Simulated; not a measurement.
## Single-point calculation, with input and output: Si15PS32 (charge +1) (part 1 of 2)

Si15PS32 (defect cell, 48 atoms in the cell, total charge +1), computed with DFT PBE, scalar-relativistic, plane waves, PAW, spin-polarised.

The structure derives from an entry of the Crystallography Open Database.

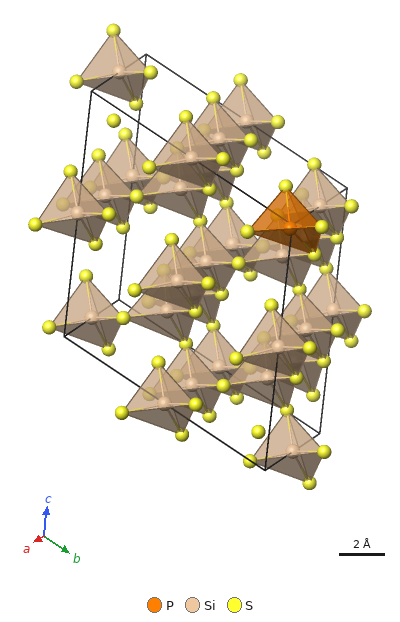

**Figure 1.** The structure (polyhedral view of the cell of the calculation, seen slightly off an axis; polyhedra are completed across the faces of the cell).

The input:
```yaml
crystal:
  lattice:
    - [10.84, 0.0, 0.0]
    - [0.0, 10.84, 0.0]
    - [-5.42, -5.42, 8.718]
  atoms:
    - { symbol: P, position: [-0.012066542, -0.0112104633, -0.023187048], spin: 0.15 }
    - { symbol: Si, position: [0.0018572559, 0.0002397672, 0.5032996106] }
    - { symbol: Si, position: [0.4966634354, 0.0005944613, 0.4985745317] }
    - { symbol: Si, position: [0.5016053459, 0.0021677593, 0.0037783378] }
    - { symbol: Si, position: [0.0018089578, 0.498408201, 0.4982992025] }
    - { symbol: Si, position: [-0.0007317261, 0.4995399306, -0.0013798088] }
    - { symbol: Si, position: [0.5007889254, 0.5011909773, 0.0018865039] }
    - { symbol: Si, position: [0.5012328837, 0.5036638037, 0.5033105368] }
    - { symbol: Si, position: [0.1211967042, 0.3702711596, 0.2455294145] }
    - { symbol: Si, position: [0.1265046852, 0.374812275, 0.7505838205] }
    - { symbol: Si, position: [0.6239064331, 0.3763593021, 0.7506335383] }
    - { symbol: Si, position: [0.6256214392, 0.3767194388, 0.2532272415] }
    - { symbol: Si, position: [0.1331870146, 0.8700003877, 0.7510269459] }
    - { symbol: Si, position: [0.1241450611, 0.8758331991, 0.2454996811] }
    - { symbol: Si, position: [0.6272524656, 0.8771208809, 0.2532181347] }
    - { symbol: Si, position: [0.6177656461, 0.8814935124, 0.7512631796] }
    - { symbol: S, position: [0.1672917113, 0.1778937962, 0.1141041439], spin: 0.2 }
    - { symbol: S, position: [0.18040416, 0.1870237603, 0.6275810291] }
    - { symbol: S, position: [0.67501519, 0.1879790845, 0.6246950638] }
    - { symbol: S, position: [0.6798878758, 0.1898736001, 0.1311322081] }
    - { symbol: S, position: [0.1798836367, 0.6828168838, 0.6158318644] }
    - { symbol: S, position: [0.1779665998, 0.6869473249, 0.1246268068] }
    - { symbol: S, position: [0.678547744, 0.6888704382, 0.1268054427] }
    - { symbol: S, position: [0.6759901742, 0.695332793, 0.6286396444] }
    - { symbol: S, position: [0.060515687, 0.317546739, 0.3711657348] }
    - { symbol: S, position: [0.0617488569, 0.3215344422, 0.8740762726] }
    - { symbol: S, position: [0.5630638051, 0.3234337051, 0.8765230441] }
    - { symbol: S, position: [0.5642072458, 0.3257615517, 0.380005196] }
    - { symbol: S, position: [0.0916891874, 0.8163833415, 0.8859682714], spin: 0.15 }
    - { symbol: S, position: [0.0575522561, 0.822221511, 0.3679881302] }
    - { symbol: S, position: [0.5630667518, 0.8241305632, 0.3770368409] }
    - { symbol: S, position: [0.5587035231, 0.822557945, 0.8748352103] }
    - { symbol: S, position: [0.4470436928, 0.4412822201, 0.6277193007] }
    - { symbol: S, position: [0.4478668474, 0.4384289264, 0.1267445133] }
    - { symbol: S, position: [0.9465636248, 0.4383389549, 0.124673403] }
    - { symbol: S, position: [0.9495776792, 0.4373198349, 0.6246272689] }
    - { symbol: S, position: [0.4507122776, 0.9416978182, 0.1310820188] }
    - { symbol: S, position: [0.4362561031, 0.9339407224, 0.6163633519] }
    - { symbol: S, position: [0.9523949195, 0.9336452887, 0.6283497872] }
    - { symbol: S, position: [0.9469765566, 0.9372413307, 0.1148166432], spin: 0.2 }
    - { symbol: S, position: [0.3157389328, 0.0526156705, 0.8744858596] }
    - { symbol: S, position: [0.3106602247, 0.0542743546, 0.3714873984] }
    - { symbol: S, position: [0.8155040787, 0.0547578749, 0.3798217559] }
    - { symbol: S, position: [0.7944289514, 0.0703324845, 0.8867563102], spin: 0.14 }
    - { symbol: S, position: [0.310199515, 0.5463906246, 0.3680229551] }
    - { symbol: S, position: [0.3132504874, 0.5536349766, 0.8765154848] }
    - { symbol: S, position: [0.8122121957, 0.5530921285, 0.8741481426] }
    - { symbol: S, position: [0.8137249194, 0.5533241738, 0.3768365967] }
magnetization:
  spin_polarized: true
total_charge: 1
basis:
  ecutwfc: 420
  fft_grid_basis: typed
kpoints:
  mp_grid: { grid: [2, 2, 2] }
hamiltonian:
  xc: pbe
scf:
  occupations: { method: gaussian, width: 0.05 }
output:
  forces: true
  stress: false
  eigenvalues: true
  bader: true
  write_density: true
  volumetric_format: npy
  populations: true
```

Machine: 4 threads of Arm Neoverse V1, 24 GiB of memory available, shared host.

Command:
```bash
dft run input.yaml --threads 4 --pin off --max-ram 10240MiB --backend cpu --events-out ev --progress --plain --runs-dir out
```

Output:
```
Engine: dft, aarch64-unknown-linux-gnu
Pseudopotentials: kind: paw
Pseudopotential: P, paw, valence charge 5, recommended cutoff 420 eV (normal), P.paw
Pseudopotential: Si, paw, valence charge 4, recommended cutoff 420 eV (normal), Si.paw
Pseudopotential: S, paw, valence charge 6, recommended cutoff 420 eV (normal), S.paw
Functional definition: PBE
  parameter kappa = 0.804
  parameter beta = 0.06672455060314922
  exchange = pbe_x(kappa = kappa, mu = beta*pi^2/3)
  correlation = pbe_c(beta = beta)
Crystal: 48 atoms, lattice volume = 1024.414 Å³
Basis set: ecut = 420 eV, 20049 PW (Γ), exchange–correlation on 150×150×160 points (8 copies of the dense FFT grid, shifted against one another)
Bands: 177, of which v1, the nominal top of the filled ones, is band 128 counted from 1 (127 counted from 0)
Symmetry: 1 space group operations
Space group: P1 (ITA 1), of the structure as read, at distance tolerance 1.0e-4 Å
Magnetic group: BNS 1.1 (UNI 1), of the structure as read, at distance tolerance 1.0e-4 Å
k-points: 8
Non-local potential: P, projectors of the file, l = 0: 2, l = 1: 2, l = 2: 2
Non-local potential: Si, projectors of the file, l = 0: 2, l = 1: 2, l = 2: 2
Non-local potential: S, projectors of the file, l = 0: 2, l = 1: 2, l = 2: 2
PAW form: soft (Blöchl's): semilocal exchange-correlation on the pseudo side does not see the compensation charge
PAW one-centre angular grid: P, 110 points (default); XC on 64 Gauss nodes
PAW one-centre angular grid: Si, 110 points (default); XC on 64 Gauss nodes
PAW one-centre angular grid: S, 110 points (default); XC on 64 Gauss nodes
Initial density: superposition of atomic densities (chi_scale 0.1, normalization cell, long waves kept (reshape's long-wave potential 0.11 eV rms))
Starting moments: Σ|m| = 0.84 μB on 5 of 48 sites
Initial wavefunctions: pseudopotential atomic-orbital guess
Functional: x = pbe(κ = 0.804, μ = 0.2195149727645171), c = pbe(β = 0.06672455060314922)
SCF iter   1: F=—  HF=-39197.253639 eV  |F-HF|=—  |Δ(HF+E_count)|=         —  Δρ=2.22e-2 (↑2.22e-2 ↓2.21e-2)  dr2=2.38e1  dr2_m=2.62e-2  M=0.000 μB ∫|m|=0.111 μB  β_m=0.30  ethr=3.10e-3  ⟨swp⟩=8.1  Hψ=15446  notcnv=0  defer=16
preconditioner: auto → Resta (q_TF=auto, 2.165 Å⁻¹)  ε∞=4.3  [insulator: Δε(μ)=2.166 eV  Ē_g=10.195 eV  σ=0.050 eV  W_gap=1.00  n_scr=170 (ndim 8)  ℏωp=18.6 eV  f_vac=0.000  D(μ)=0.00/eV (n_scr^D=0)  ε∞_Penn≈4.3]
spin=Collinear: Resta preconditioning applied to the charge; magnetization (m = ρ↑ − ρ↓) channel mixes plain (no charge-response kernel on spin).
SCF iter   2: F=—  HF=-39193.501472 eV  |F-HF|=—  |Δ(HF+E_count)|=    3.75e0  Δρ=1.56e-2 (↑1.56e-2 ↓1.55e-2)  dr2=1.02e1  dr2_m=1.37e-2  M=0.000 μB ∫|m|=0.086 μB  β_m=0.30  ethr=3.10e-3  ⟨swp⟩=3.8  Hψ=4854  notcnv=0  defer=488
SCF iter   3: F=—  HF=-39191.180498 eV  |F-HF|=—  |Δ(HF+E_count)|=    2.32e0  Δρ=4.94e-3 (↑4.79e-3 ↓4.94e-3)  dr2=8.64e-1  dr2_m=6.91e-3  M=0.000 μB ∫|m|=0.067 μB  β_m=0.30  ethr=3.10e-3  ⟨swp⟩=4.2  Hψ=7611  notcnv=0  defer=718
SCF iter   4: F=—  HF=-39191.123494 eV  |F-HF|=—  |Δ(HF+E_count)|=   5.70e-2  Δρ=1.52e-3 (↑1.42e-3 ↓1.52e-3)  dr2=8.15e-2  dr2_m=3.64e-3  M=0.000 μB ∫|m|=0.049 μB  β_m=0.30  ethr=3.37e-4  ⟨swp⟩=3.2  Hψ=3786  notcnv=0  defer=718
SCF iter   5: F=—  HF=-39191.133439 eV  |F-HF|=—  |Δ(HF+E_count)|=   9.95e-3  Δρ=1.04e-3 (↑9.49e-4 ↓1.04e-3)  dr2=2.78e-2  dr2_m=1.92e-3  M=0.000 μB ∫|m|=0.038 μB  β_m=0.30  ethr=3.18e-5  ⟨swp⟩=2.0  Hψ=3188  notcnv=0  defer=718
SCF iter   6: F=—  HF=-39191.148826 eV  |F-HF|=—  |Δ(HF+E_count)|=   1.54e-2  Δρ=4.53e-4 (↑4.53e-4 ↓4.45e-4)  dr2=3.22e-3  dr2_m=1.02e-3  M=0.000 μB ∫|m|=0.029 μB  β_m=0.30  ethr=1.09e-5  ⟨swp⟩=2.0  Hψ=4146  notcnv=0  defer=718
SCF iter   7: F=—  HF=-39191.152616 eV  |F-HF|=—  |Δ(HF+E_count)|=   3.79e-3  Δρ=2.81e-4 (↑2.66e-4 ↓2.81e-4)  dr2=9.35e-4  dr2_m=5.41e-4  M=0.000 μB ∫|m|=0.022 μB  β_m=0.30  ethr=1.26e-6  ⟨swp⟩=2.0  Hψ=4034  notcnv=0  defer=718
Mixer restart at iter 7: flushing history
spin-set hold released at iteration 7 (site moments contracting): the magnetisation degrees of freedom join the quasi-Newton model from the next iteration; the mixer history was flushed
SCF iter   8: F=—  HF=-39191.153001 eV  |F-HF|=—  |Δ(HF+E_count)|=   3.84e-4  Δρ=2.02e-4 (↑1.92e-4 ↓2.02e-4)  dr2=3.24e-4  dr2_m=2.90e-4  M=0.000 μB ∫|m|=0.017 μB  β_m=0.60  ethr=3.65e-7  ⟨swp⟩=2.1  Hψ=3069  notcnv=0  defer=718
SCF iter   9: F=—  HF=-39191.153654 eV  |F-HF|=—  |Δ(HF+E_count)|=   6.54e-4  Δρ=4.51e-5 (↑4.13e-5 ↓4.51e-5)  dr2=3.01e-5  dr2_m=1.15e-5  M=0.000 μB ∫|m|=0.005 μB  β_m=0.70  ethr=1.26e-7  ⟨swp⟩=2.0  Hψ=4162  notcnv=0  defer=718
SCF iter  10: F=—  HF=-39191.153996 eV  |F-HF|=—  |Δ(HF+E_count)|=   3.42e-4  Δρ=8.65e-6 (↑8.65e-6 ↓8.06e-6)  dr2=2.46e-6  dr2_m=2.70e-7  M=0.000 μB ∫|m|=0.001 μB  β_m=0.85  ethr=1.18e-8  ⟨swp⟩=2.0  Hψ=4879  notcnv=0  defer=718
SCF iter  11: F=—  HF=-39191.154002 eV  |F-HF|=—  |Δ(HF+E_count)|=   5.45e-6  Δρ=1.63e-6 (↑1.63e-6 ↓1.50e-6)  dr2=1.63e-7  dr2_m=4.50e-9  M=0.000 μB ∫|m|=0.000 μB  β_m=0.84  ethr=9.60e-10  ⟨swp⟩=2.1  Hψ=4163  notcnv=0  defer=718
SCF iter  12: F=—  HF=-39191.154002 eV  |F-HF|=—  |Δ(HF+E_count)|=   6.70e-8  Δρ=5.42e-7 (↑4.53e-7 ↓5.42e-7)  dr2=1.48e-8  dr2_m=9.10e-10  M=0.000 μB ∫|m|=0.000 μB  β_m=0.83  ethr=3.91e-11  ⟨swp⟩=16.4  Hψ=19265  notcnv=0
SCF iter  13: F=-39191.154002 eV  HF=-39191.154002 eV  |F-HF|=1.18e-9  |Δ(HF+E_count)|=   3.90e-9  Δρ=1.71e-7 (↑1.71e-7 ↓1.63e-7)  dr2=9.12e-10  dr2_m=1.43e-10  M=0.000 μB ∫|m|=0.000 μB  ethr=5.77e-12  ⟨swp⟩=3.0  Hψ=6224  notcnv=0
SCF 1 converged in 13 iterations: F = -39191.154002 eV  dr2 = 9.12e-10
  greatest PAW one-centre occupation: 0.874 electrons in one spin orbital (limit 2), on the S atom at site 28 (counted from 0), in its partial waves of l = 0
```

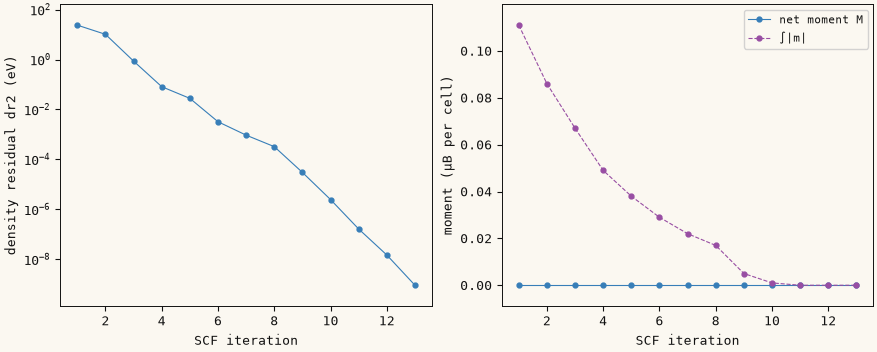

**Figure 2.** Convergence of the self-consistent field: density residual dr2 and magnetic moment against the SCF iteration. The residual falls at every step. The net moment stays at 0.0 μB per cell, and ∫|m| falls to zero.

```
WARN: the starting moments were not kept: the SCF closed with an absolute magnetisation of 2.9e-5 μB, where they sum to 0.84 μB in size (5 sites). That is at most 0.1 of that sum. Measured as dr2_m measures the in/out step, that magnetisation stands 2.4e-11 eV from none, at or under the dr2_threshold of 1.0e-7 eV: it is no larger than a step whose dr2_m would equal this threshold. The system may hold no moment; this SCF shows only that its start led to no more than that. To try another start: raise the starting moments (crystal.atoms[].spin, magnetization.per_species, magnetization.initial_magnetization, or on a non-collinear deck that types none of these the spinor_matrix: blocks that start its atoms; where the total moment is fixed, keep their sum and leave initial_magnetization as it is; typed ones take the place of any that the run laid by itself, positive ones on a crystal's lanthanoids without a Hubbard term where scf.initial_density.shell_occupations: [] is typed) or, if the notice of its spin-set hold's release reads "site moments contracting" or "site moments show no strong build", lengthen the hold (scf.mixing.spin_hold: { on: { confirm: 4 } }). Each may lead to a state that holds a moment. A second SCF, from the converged charge density, with the starting moments and any scf.initial_density.shell_occupations laid on it anew, would have followed, and was not run: the deck does not ask for one (magnetization.retry_lost_moments is false, the default). To let it run, set magnetization.retry_lost_moments: true and run the deck again, where that key's refused combinations let it; where memory then withholds it, that run's warning says so.
SCF converged after 13 iterations
Magnetization: 0.0000 μB (128.0000 up, 128.0000 down)
Absolute magnetization: 0.0000 μB (∫|ρ↑−ρ↓|, with the PAW one-centre terms)
Spin contamination: 0.0000 ħ² per cell (⟨S²⟩ above its minimum at these occupations)
Per-site moments (μB) at R_I (Å): [(2.774456150157672e-7, 0.882390285297317), (-2.0272561154970727e-8, 0.8819872988151108), (-5.271377846919143e-9, 0.8827015820374728), (-6.529217335656108e-8, 0.8802540838000078), (-7.73931259832566e-9, 0.8825458378213569), (-5.829148021185477e-8, 0.8829395616662108), (-2.995210846849269e-8, 0.8831581647763769), (-2.1806148265281714e-8, 0.8816915932702735), (6.364400337228789e-7, 0.880915696988159), (-1.2675521111606257e-8, 0.8829672365071783), (-1.299047527772047e-8, 0.8830501576324168), (-1.081901170490948e-8, 0.8803816334890784), (4.4021339048117624e-7, 0.8752518985525756), (6.270757619034641e-7, 0.8813768631541423), (-9.584678473500034e-9, 0.8804320711837307), (4.054609026963942e-7, 0.8762380172901918), (-2.4001330015978065e-6, 0.8825882086064868), (6.344792696601907e-9, 0.8836366784639651), (4.936824046917819e-8, 0.8830549726983367), (7.316983098919939e-8, 0.8803816334890784), (3.836739284840295e-7, 0.8825458378213569), (1.5305051090374178e-7, 0.8830976570539438), (-1.6807765584818699e-9, 0.88381154538606), (1.62748190927097e-8, 0.8871909372075706), (4.049447543801655e-8, 0.880915696988159), (6.667714361891956e-9, 0.8829395616662108), (2.8984406626254822e-8, 0.8830501576324168), (7.407368725731231e-8, 0.8816915932702735), (-1.489656808059676e-6, 0.8752518985525756), (2.9283699477845543e-7, 0.8857387913673114), (-4.905195522392009e-9, 0.8832560106569554), (1.0342981265613876e-7, 0.8806704853815105), (6.8937401336803836e-9, 0.883755332357869), (3.2269876444971528e-9, 0.883753209092833), (1.593241689349291e-7, 0.8830658488546561), (4.756184711561306e-8, 0.8829672365071783), (9.571448902925655e-8, 0.8804320711837307), (3.645852600459031e-7, 0.8827015820374728), (2.769452793385249e-8, 0.8867507741721553), (-2.4327790082009652e-6, 0.882390285297317), (1.0599990923804798e-7, 0.8802540838000078), (3.73111370160985e-8, 0.8813768631541423), (7.583135012843967e-8, 0.8819872988151108), (-1.5131281380101118e-6, 0.8762380172901918), (2.878525290072067e-7, 0.8855655999502204), (2.589642384570351e-8, 0.8830717615364677), (7.1333669495105295e-9, 0.8831426191901581), (-2.917317318009373e-9, 0.8831998268549737)]
Free energy (F): -39191.154002 eV
Harris-Foulkes:  -39191.154002 eV  (|F-HF|=1.18e-9)
Internal energy: -39191.154002 eV  (E = F + TS)
E sigma→0 (E₀):  -39191.154002 eV
Fermi energy:    4.578839 eV
--- Per-component energies (eV) ---
  E_band       = -317.239313
  E_kinetic    = 4115.655783
  E_local      = -5217.058310  (includes V_loc(G=0)·N_el)
  E_nonlocal   = 1319.021297
  E_hartree    = 1612.990573
  E_xc         = -3994.760071
  E_vxc        = -3557.106302  (∫ρ·V_xc dr)
  E_paw        = -27470.099476  (= ΣΔE_a)
  E_vpaw       = -203.733060  (= ΣTr[D̂ρ^β])
  E_aug_tail   = 0.000136  (compensation charges beyond the density's cutoff)
  E_ewald      = -9556.903934
  E_smearing   = -0.000000  (= −TS)
  E_closure    = -0.000000  (closes the sum)
  E_deformation_potential = 11.153184  (in the stress; not in F)
  Σ components = -39191.154002   (vs F -39191.154002, Δ=0.00e0)
--- Forces (eV/Å), atoms counted from 1 ---
  atom   1  P      0.03895819    -0.00709256     1.06694759
  atom   2  Si     0.06954863     0.16636223     0.02317480
  atom   3  Si     0.17356016     0.06903816    -0.11578265
  atom   4  Si     0.00807889    -0.00506678     0.07147998
  atom   5  Si    -0.19503394    -0.07182664    -0.10654741
  atom   6  Si     0.00009759     0.01068142    -0.10692072
  atom   7  Si     0.00427201     0.00298602     0.10075601
  atom   8  Si    -0.07147834    -0.16252768     0.03433392
  atom   9  Si    -0.35995624     0.34867081     0.25301684
  atom  10  Si     0.02720793    -0.03852544     0.01658326
  atom  11  Si    -0.02538013     0.04373622     0.01789819
  atom  12  Si    -0.02967234     0.16684028    -0.00165382
  atom  13  Si     0.57038205     0.69424501    -0.60371033
  atom  14  Si     0.38720147    -0.36620447     0.28160209
  atom  15  Si     0.03589351    -0.16977749    -0.00221657
  atom  16  Si    -0.57165504    -0.68157993    -0.59309375
  atom  17  S      0.11820511    -0.44944865    -0.61882583
  atom  18  S     -0.00356331    -0.04027733    -0.03093349
  atom  19  S     -0.00073040    -0.05806373    -0.00552717
  atom  20  S      0.06641133    -0.10964054    -0.06594671
  atom  21  S     -0.03134215     0.03995874     0.27543816
  atom  22  S     -0.02238937     0.09484245     0.02552454
  atom  23  S      0.00331271     0.03130163     0.00681398
  atom  24  S      0.11083787     0.21125315     0.13144654
  atom  25  S      0.09116494    -0.04791294    -0.05342643
  atom  26  S     -0.02432388    -0.00650569     0.02946773
  atom  27  S      0.00477248    -0.00194226    -0.04562638
  atom  28  S     -0.02769491    -0.01440651     0.01834495
  atom  29  S     -1.71227319     0.86634265     0.31886022
  atom  30  S      0.02184951     0.07433159    -0.13276951
  atom  31  S     -0.03676912     0.00103687     0.03207872
  atom  32  S      0.14226434     0.04860484    -0.03100164
  atom  33  S      0.00557370     0.03814279    -0.03182479
  atom  34  S     -0.00440159    -0.03207987     0.00822612
  atom  35  S      0.01562664    -0.09845351     0.02888051
  atom  36  S      0.00590468     0.06369821    -0.01333168
  atom  37  S     -0.06406037     0.11043473    -0.06498411
  atom  38  S      0.02622480    -0.03876858     0.26627255
  atom  39  S     -0.11616051    -0.21434023     0.13764744
  atom  40  S     -0.14978382     0.45960769    -0.64138402
  atom  41  S     -0.14707259    -0.04857352    -0.03095121
  atom  42  S     -0.09334365     0.03825110    -0.05816037
  atom  43  S      0.02784212     0.01185480     0.02242172
  atom  44  S      1.68657746    -0.86197912     0.29697345
```

The run behind this (48 atoms in its input) took 4 min of wall time on 4 threads of Arm Neoverse V1. The machine was shared, so the time is rough. The program was a development build.
